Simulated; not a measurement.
# Lattice vibrations of CdF₂ along high-symmetry lines

CdF₂ in the cubic space group Fm3̄m, with a = 5.298 Å. The phonons were computed with LDA from displaced atoms in supercells that cover an 8 × 8 × 8 mesh of wavevectors (a plane-wave cutoff of 420 eV and 8 × 8 × 8 k-points for the unit cell), at the computed lattice constants. The density of states is smoothed a little.

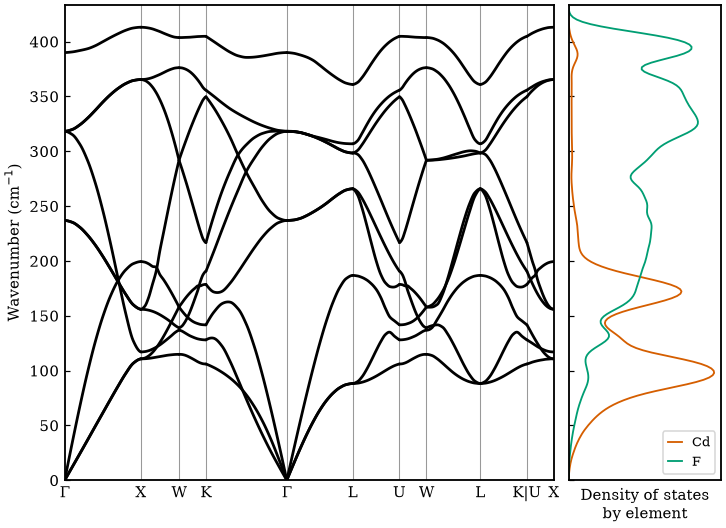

**Which of the acoustic branches coincide along a line from Γ?** Along Γ–X, for example, the two lowest branches coincide: they are the transverse acoustic pair, which reaches 111 cm⁻¹ at X.

**What do the slopes of the acoustic branches at Γ tell?** The slopes of the acoustic branches next to Γ give speeds of sound towards X of 1.9 km/s for the two transverse waves and 5.5 km/s for the longitudinal one.

**How many atoms does the primitive cell hold, judging by the number of branches?** Three: there are 9 branches, three for each atom.

**What is the highest frequency on the path, in cm⁻¹ and in meV?** 413 cm⁻¹, which is 51.2 meV.

In the lowest 30 % of the frequency range Cd has 84 % of the density of states, in the highest quarter F has 96 %. Close to Γ the long-range electric field of the longitudinal optical vibrations matters: towards X the highest mode starts at 390 cm⁻¹, while without that field no zone-centre mode would lie above 318 cm⁻¹.

Run time: 13 min on 1 × NVIDIA GB200 with 18 threads of Arm Neoverse V2, shared host (finite-displacement phonons and thermal conductivity, LDA, CdF2, 3 atoms in the unit cell, k-mesh 8×8×8, cutoff 420 eV, q-mesh 8×8×8, third-order supercell 4×4×4, dense mesh 21×21×21).
